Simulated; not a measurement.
# Run report: Ge₃Sb₂Te₆, single-point calculation

Ge₃Sb₂Te₆ (R3m, 11 atoms in the cell), computed with DFT PBE, scalar-relativistic, plane waves, PAW, no spin polarisation.

The structure derives from a Materials Project entry.

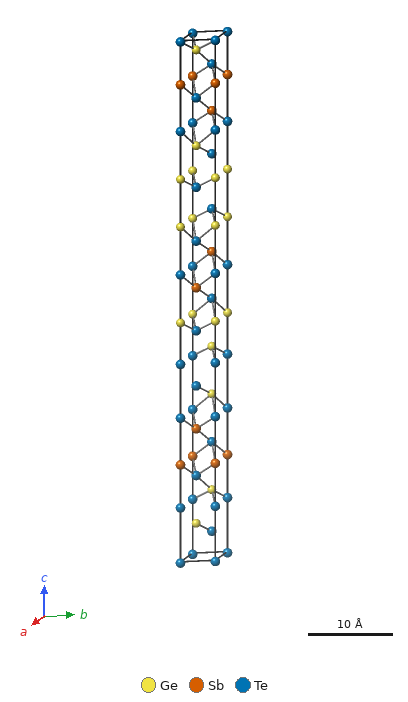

**Figure 1.** The input geometry (ball-and-stick view of the cell 3 times as large as that of the calculation, set on its symmetry axes, seen slightly off an axis). An atom can appear more than once, as a periodic image.

**Input**
```yaml
crystal:
  lattice:
    - [2.1297680926, 1.2296221816, 21.6435682137]
    - [-2.1297680926, 1.2296221816, 21.6435682137]
    - [0.0, -2.4592443631, 21.6435682137]
  atoms:
    - { symbol: Ge, position: [0.458728, 0.458728, 0.458728] }
    - { symbol: Ge, position: [0.734056, 0.734056, 0.734056] }
    - { symbol: Ge, position: [0.642604, 0.642604, 0.642604] }
    - { symbol: Sb, position: [0.915544, 0.915544, 0.915544] }
    - { symbol: Sb, position: [0.186078, 0.186078, 0.186078] }
    - { symbol: Te, position: [0.550543, 0.550543, 0.550543] }
    - { symbol: Te, position: [0.275612, 0.275612, 0.275612] }
    - { symbol: Te, position: [0.103476, 0.103476, 0.103476] }
    - { symbol: Te, position: [0.997687, 0.997687, 0.997687] }
    - { symbol: Te, position: [0.825715, 0.825715, 0.825715] }
    - { symbol: Te, position: [0.378956, 0.378956, 0.378956] }
basis:
  ecutwfc: 420
kpoints:
  mp_grid: { grid: [6, 6, 6] }
hamiltonian:
  xc: pbe
scf:
  occupations: { method: gaussian, width: 0.1 }
output:
  forces: true
  stress: true
  eigenvalues: true
```

Run on 4 threads of Intel Xeon (Sapphire Rapids), 32 GiB of memory available, shared host.

Launch command:
```bash
dft run input.yaml --threads 4 --pin off --max-ram 9216MiB --backend cpu --events-out ev --progress --plain --runs-dir out
```

**What the program printed**
```
basis.fft_grid_basis auto: the FFT boxes are laid along the combinations [[1, 0, -1], [0, 1, -1], [0, 0, 1]] of the cell's own vectors, 4.260, 4.260 and 21.783 Å long. The dense box has 30×30×150 points. Along the cell's own vectors, as sized, it would have 150×150×150, 25.00 times as many. Of the 6 symmetry operations that the crystal satisfies within crystal.symmetry.tolerance (time reversal apart; of a slab, those that keep its plane) the dense box along the cell's own vectors carries 6, and the one as laid loses 4 of those. basis.fft_grid_basis: typed keeps the cell's own vectors: state it where this run's energies or levels are differenced outside the engine with another run's, or held beside a run that keeps those vectors.
Engine: dft, x86_64-unknown-linux-gnu
Pseudopotentials: kind: paw
Pseudopotential: Ge, paw, valence charge 14, recommended cutoff 420 eV (normal), Ge.paw
Pseudopotential: Sb, paw, valence charge 15, recommended cutoff 420 eV (normal), Sb.paw
Pseudopotential: Te, paw, valence charge 16, recommended cutoff 420 eV (normal), Te.paw
Functional definition: PBE
  parameter kappa = 0.804
  parameter beta = 0.06672455060314922
  exchange = pbe_x(kappa = kappa, mu = beta*pi^2/3)
  correlation = pbe_c(beta = beta)
Crystal: 11 atoms, lattice volume = 340.082 Å³
Basis set: ecut = 420 eV, 6625 PW (Γ), FFT grids on a1−a3, a2−a3, a3, exchange–correlation on 60×60×300 points (8 copies of the dense FFT grid, shifted against one another)
Bands: 101, of which v1, the nominal top of the filled ones, is band 84 counted from 1 (83 counted from 0)
Symmetry: 6 space group operations
Space group: R3m (ITA 160), of the structure as read, at distance tolerance 7.0e-5 Å
k-points: 32 of 216 (time reversal used)
Non-local potential: Ge, projectors of the file, l = 0: 2, l = 1: 2, l = 2: 3, l = 3: 1
Non-local potential: Sb, projectors of the file, l = 0: 2, l = 1: 2, l = 2: 2, l = 3: 2
Non-local potential: Te, projectors of the file, l = 0: 2, l = 1: 2, l = 2: 2, l = 3: 2
PAW form: soft (Blöchl's): semilocal exchange-correlation on the pseudo side does not see the compensation charge
PAW one-centre angular grid: Ge, 590 points (default); XC on 64 Gauss nodes
PAW one-centre angular grid: Sb, 590 points (default); XC on 64 Gauss nodes
PAW one-centre angular grid: Te, 590 points (default); XC on 64 Gauss nodes
Initial density: superposition of atomic densities (neutral atoms: chi_scale 0, normalization atom), corrected by the library's trained network
Initial wavefunctions: pseudopotential atomic-orbital guess
Functional: x = pbe(κ = 0.804, μ = 0.2195149727645171), c = pbe(β = 0.06672455060314922)
SCF iter   1: F=—  HF=-67734.725206 eV  |F-HF|=—  |Δ(HF+E_count)|=         —  Δρ=2.67e-3  dr2=6.87e-1  ethr=1.77e-3  ⟨swp⟩=6.8  Hψ=12458  notcnv=0  defer=4
preconditioner: auto → LDOS  [insulator: Δε(μ)=0.102 eV  Ē_g=8.172 eV  σ=0.100 eV  W_gap=0.53  n_scr=88 (ndim 8)  ℏωp=15.3 eV  f_vac=0.019  D(μ)=0.62/eV (n_scr^D=2)  ε∞_Penn≈4.5  β→1.0]
SCF iter   2: F=—  HF=-67735.370044 eV  |F-HF|=—  |Δ(HF+E_count)|=   6.45e-1  Δρ=1.13e-2  dr2=2.34e1  ethr=4.09e-4  ⟨swp⟩=2.5  Hψ=4342  notcnv=0  defer=341  recentre
SCF iter   3: F=—  HF=-67734.691806 eV  |F-HF|=—  |Δ(HF+E_count)|=   6.78e-1  Δρ=1.74e-3  dr2=2.77e-1  ethr=4.09e-4  ⟨swp⟩=2.1  Hψ=4152  notcnv=0  defer=41
SCF iter   4: F=—  HF=-67734.675814 eV  |F-HF|=—  |Δ(HF+E_count)|=   1.60e-2  Δρ=7.35e-4  dr2=2.46e-2  ethr=1.65e-4  ⟨swp⟩=1.2  Hψ=3608  notcnv=0  defer=17
automatic band count: iteration 4 solves 97 bands in place of 101: the levels show a gap, and the empty bands left out lie too high to hold charge; the band table lists the bands solved (type scf.n_extra_bands for more)
SCF iter   5: F=—  HF=-67734.674356 eV  |F-HF|=—  |Δ(HF+E_count)|=   1.46e-3  Δρ=3.05e-4  dr2=1.21e-3  ethr=1.46e-5  ⟨swp⟩=3.1  Hψ=5436  notcnv=0  defer=156
automatic band count: iteration 5 solves 101 bands in place of 97: the levels no longer show a gap clear of their residuals, so the SCF keeps every band
SCF iter   6: F=—  HF=-67734.674215 eV  |F-HF|=—  |Δ(HF+E_count)|=   1.42e-4  Δρ=1.62e-4  dr2=2.94e-4  ethr=7.22e-7  ⟨swp⟩=1.9  Hψ=4047  notcnv=0  defer=159
SCF iter   7: F=—  HF=-67734.674200 eV  |F-HF|=—  |Δ(HF+E_count)|=   1.47e-5  Δρ=5.58e-5  dr2=7.51e-5  ethr=1.75e-7  ⟨swp⟩=2.0  Hψ=5472  notcnv=0  defer=159
SCF iter   8: F=—  HF=-67734.674037 eV  |F-HF|=—  |Δ(HF+E_count)|=   1.63e-4  Δρ=2.38e-5  dr2=2.51e-6  ethr=4.47e-8  ⟨swp⟩=2.0  Hψ=3450  notcnv=0  defer=159
SCF iter   9: F=—  HF=-67734.674037 eV  |F-HF|=—  |Δ(HF+E_count)|=   1.00e-7  Δρ=7.82e-6  dr2=9.53e-7  ethr=1.50e-9  ⟨swp⟩=2.0  Hψ=5649  notcnv=0  defer=159
SCF iter  10: F=—  HF=-67734.674037 eV  |F-HF|=—  |Δ(HF+E_count)|=   4.51e-8  Δρ=2.48e-6  dr2=1.29e-7  ethr=5.68e-10  ⟨swp⟩=2.0  Hψ=3492  notcnv=0  defer=159
SCF iter  11: F=-67734.674037 eV  HF=-67734.674037 eV  |F-HF|=1.01e-8  |Δ(HF+E_count)|=   6.13e-9  Δρ=8.41e-7  dr2=1.30e-8  ethr=5.95e-11  ⟨swp⟩=12.1  Hψ=15799  notcnv=0
SCF 1 converged in 11 iterations: F = -67734.674037 eV  dr2 = 1.30e-8
  greatest PAW one-centre occupation: 0.998 electrons in one spin orbital (limit 2), on the Ge atom at site 1 (counted from 0), in its partial waves of l = 2
```

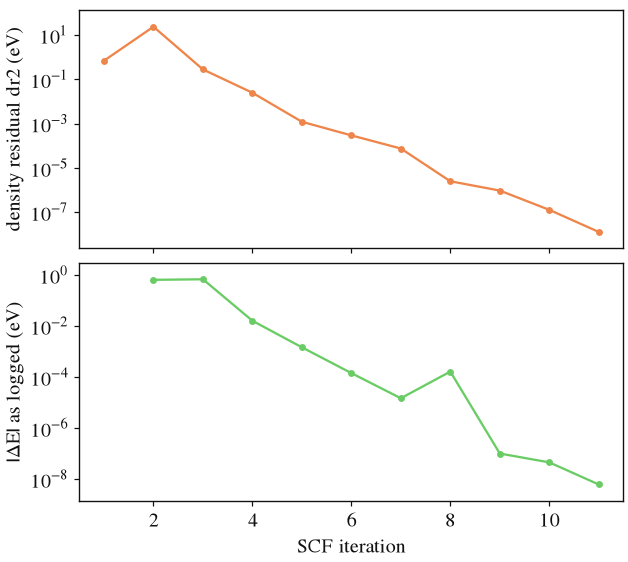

**Figure 2.** Convergence of the self-consistent field: density residual dr2 and size of the energy change against the SCF iteration. The residual comes down, with one marked jump up, by a factor of about 30, at step 2.

```
SCF converged after 11 iterations
Free energy (F): -67734.674037 eV
Harris-Foulkes:  -67734.674037 eV  (|F-HF|=1.01e-8)
Internal energy: -67734.666371 eV  (E = F + TS)
E sigma→0 (E₀):  -67734.670204 eV
Entropy (-TS):   -0.007666 eV (-0.697 meV/atom)
Fermi energy:    8.820243 eV
--- Per-component energies (eV) ---
  E_band       = -2417.946717
  E_kinetic    = 1818.757708
  E_local      = -18600.067793  (includes V_loc(G=0)·N_el)
  E_nonlocal   = 103.215205
  E_hartree    = 9721.021369
  E_xc         = -1245.685002
  E_vxc        = -1005.343993  (∫ρ·V_xc dr)
  E_paw        = -43167.402783  (= ΣΔE_a)
  E_vpaw       = -4176.550501  (= ΣTr[D̂ρ^β])
  E_aug_tail   = -0.000229  (compensation charges beyond the density's cutoff)
  E_ewald      = -16364.504847
  E_smearing   = -0.007666  (= −TS)
  E_closure    = -0.000000  (closes the sum)
  Σ components = -67734.674037   (vs F -67734.674037, Δ=0.00e0)
--- Forces (eV/Å), atoms counted from 1 ---
  atom   1  Ge     0.00000000    -0.00000000    -0.03291077
  atom   2  Ge     0.00000000     0.00000000     0.01335298
  atom   3  Ge     0.00000000     0.00000000     0.04689576
  atom   4  Sb     0.00000000    -0.00000000    -0.02296467
  atom   5  Sb     0.00000000     0.00000000     0.02852832
  atom   6  Te     0.00000000    -0.00000000    -0.00856343
  atom   7  Te     0.00000000    -0.00000000    -0.02754943
  atom   8  Te     0.00000000    -0.00000000    -0.05519109
  atom   9  Te     0.00000000    -0.00000000    -0.00796847
  atom  10  Te     0.00000000     0.00000000     0.01700159
  atom  11  Te     0.00000000     0.00000000     0.04935995
  max |Σ_I F_I| component: 9.25e-6 eV/Å
--- Stress (GPa, compression-positive) ---
       -0.083972       0.000000       0.000000
        0.000000      -0.083972      -0.000000
        0.000000      -0.000000      -0.087661
  P = ⅓ Tr σ = -0.0852 GPa (-0.852 kbar)
--- Band table (eV; the first three rows and the last of 32) ---
  k-point 0: bands = ["-28.6713", "-28.6713", "-28.6685", "-28.6685", "-28.6675", "-28.6173", "-28.6173", "-28.6165", "-28.6150", "-28.6150", "-28.3766", "-28.3636", "-28.3636", "-28.3222", "-28.3222", "-28.3008", "-28.3008", "-28.2743", "-28.2743", "-28.2656", "-28.1472", "-28.1472", "-28.1165", "-28.1165", "-28.1065", "-27.9316", "-27.9316", "-27.9043", "-27.9043", "-27.8950", "-21.1236", "-21.1236", "-21.1197", "-21.1197", "-21.1147", "-21.1137", "-21.1137", "-21.1083", "-21.1081", "-21.1081", "-16.1677", "-16.1677", "-16.1557", "-16.1557", "-16.1513", "-16.0701", "-16.0701", "-16.0578", "-16.0578", "-16.0532", "-15.8882", "-15.8882", "-15.8772", "-15.8772", "-15.8734", "-4.6515", "-4.3187", "-3.8077", "-3.4484", "-3.2249", "-2.9055", "-0.5389", "0.6872", "1.4453", "2.3788", "2.8460", "5.8715", "6.5027", "6.5027", "6.6294", "6.6294", "6.7421", "7.0333", "7.0333", "7.1925", "7.1925", "7.3002", "7.3002", "7.3494", "7.4810", "7.4810", "7.5545", "7.9101", "8.6647", "8.9009", "8.9009", "9.1631", "9.6998", "9.6998", "9.8407", "10.4136", "10.4136", "10.4206", "10.7601", "10.8240", "10.8240", "10.9490", "11.3397", "11.3397", "12.7962", "13.8886"]
  k-point 1: bands = ["-28.6713", "-28.6709", "-28.6686", "-28.6684", "-28.6673", "-28.6174", "-28.6172", "-28.6163", "-28.6150", "-28.6147", "-28.3764", "-28.3637", "-28.3636", "-28.3222", "-28.3218", "-28.3008", "-28.3004", "-28.2744", "-28.2743", "-28.2653", "-28.1472", "-28.1468", "-28.1167", "-28.1166", "-28.1062", "-27.9316", "-27.9311", "-27.9044", "-27.9043", "-27.8948", "-21.1238", "-21.1223", "-21.1199", "-21.1184", "-21.1145", "-21.1140", "-21.1138", "-21.1089", "-21.1083", "-21.1076", "-16.1681", "-16.1670", "-16.1561", "-16.1557", "-16.1509", "-16.0706", "-16.0694", "-16.0582", "-16.0579", "-16.0528", "-15.8887", "-15.8876", "-15.8776", "-15.8772", "-15.8730", "-4.4031", "-4.0848", "-3.5817", "-3.2444", "-3.0295", "-2.7462", "-0.4861", "0.5591", "1.3741", "1.9388", "2.3829", "4.8486", "5.2851", "5.4673", "5.7397", "5.8686", "5.9774", "6.1159", "6.1643", "6.5979", "6.9051", "6.9681", "7.1487", "7.1510", "7.4148", "7.7041", "7.8189", "8.1416", "8.7092", "9.1431", "9.2234", "9.5946", "10.0223", "10.0877", "10.4414", "10.5732", "10.7999", "10.8365", "11.2122", "11.2717", "11.4337", "11.7272", "11.8000", "12.1377", "12.4962", "13.4279"]
  k-point 2: bands = ["-28.6713", "-28.6702", "-28.6688", "-28.6683", "-28.6668", "-28.6176", "-28.6172", "-28.6160", "-28.6148", "-28.6140", "-28.3760", "-28.3640", "-28.3637", "-28.3221", "-28.3209", "-28.3008", "-28.2995", "-28.2747", "-28.2744", "-28.2649", "-28.1472", "-28.1459", "-28.1170", "-28.1166", "-28.1058", "-27.9315", "-27.9302", "-27.9047", "-27.9044", "-27.8943", "-21.1244", "-21.1205", "-21.1199", "-21.1160", "-21.1160", "-21.1142", "-21.1127", "-21.1105", "-21.1086", "-21.1062", "-16.1691", "-16.1658", "-16.1569", "-16.1559", "-16.1501", "-16.0716", "-16.0682", "-16.0590", "-16.0580", "-16.0520", "-15.8896", "-15.8864", "-15.8783", "-15.8773", "-15.8722", "-3.7093", "-3.4584", "-2.9885", "-2.7506", "-2.5975", "-2.3593", "-0.6619", "-0.1042", "0.8428", "1.0916", "1.4087", "3.4041", "4.0049", "4.6705", "4.7907", "5.1759", "5.2795", "5.5333", "5.6889", "6.0320", "6.3140", "6.3214", "6.4812", "6.7388", "6.8460", "7.0253", "7.1692", "7.6893", "8.2627", "9.0705", "9.3859", "9.7028", "10.0335", "10.5260", "10.7614", "10.7969", "11.0335", "11.2538", "11.4079", "11.8327", "12.0937", "12.2101", "12.5711", "12.8316", "13.0691", "13.7348"]
  k-point 31: bands = ["-28.6713", "-28.6713", "-28.6685", "-28.6685", "-28.6676", "-28.6173", "-28.6173", "-28.6165", "-28.6150", "-28.6150", "-28.3766", "-28.3636", "-28.3636", "-28.3222", "-28.3222", "-28.3008", "-28.3008", "-28.2743", "-28.2743", "-28.2656", "-28.1472", "-28.1472", "-28.1165", "-28.1165", "-28.1065", "-27.9316", "-27.9316", "-27.9043", "-27.9043", "-27.8950", "-21.1236", "-21.1236", "-21.1197", "-21.1197", "-21.1147", "-21.1137", "-21.1137", "-21.1083", "-21.1081", "-21.1081", "-16.1677", "-16.1677", "-16.1557", "-16.1557", "-16.1513", "-16.0701", "-16.0701", "-16.0578", "-16.0578", "-16.0532", "-15.8882", "-15.8882", "-15.8772", "-15.8772", "-15.8734", "-4.6508", "-4.3231", "-3.7644", "-3.5561", "-3.0571", "-3.0081", "-0.5211", "0.6131", "1.6216", "2.1618", "2.9546", "5.8243", "6.5027", "6.5027", "6.6293", "6.6293", "6.9266", "7.0327", "7.0327", "7.0986", "7.1996", "7.1996", "7.2895", "7.2895", "7.4859", "7.4859", "7.7102", "7.8581", "8.6663", "8.8956", "8.8956", "9.1622", "9.7260", "9.7260", "9.8385", "10.3388", "10.3388", "10.4391", "10.7254", "10.9190", "10.9190", "10.9677", "11.2962", "11.2962", "12.7939", "13.8572"]
```

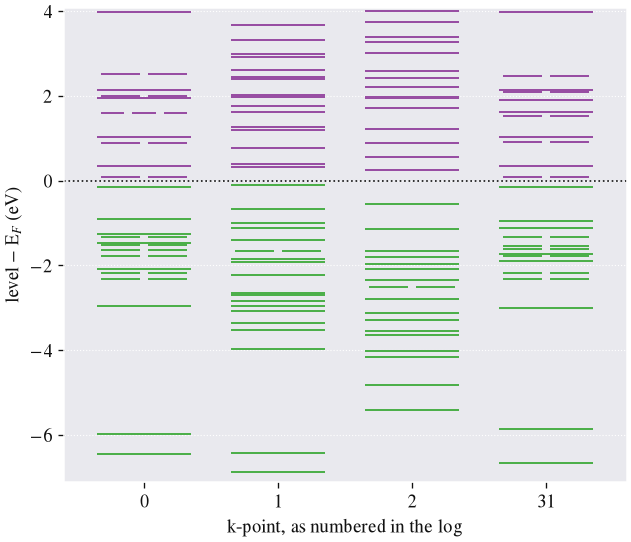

**Figure 3.** Kohn–Sham levels near the Fermi level (dotted) at the few k-points that the log prints; levels within 0.02 eV of each other stand side by side. Among these points the highest filled and lowest empty levels are 0.19 eV apart; the gap on the full mesh, 0.02 eV, has an edge at a point that isn't printed.

**Key numbers**

- outcome: converged
- space group (tolerance 0.01 Å): R3m (160)
- electrons treated: 168
- free energy: −67734.6740 eV
- Fermi energy: 8.820 eV
- gap on the k-point mesh: 0.02 eV
- pressure: −0.09 GPa
- largest force (length of the vector): 0.055 eV/Å
- wall time: 20 s (CPU time 79 s)
- peak memory: 1.5 GiB
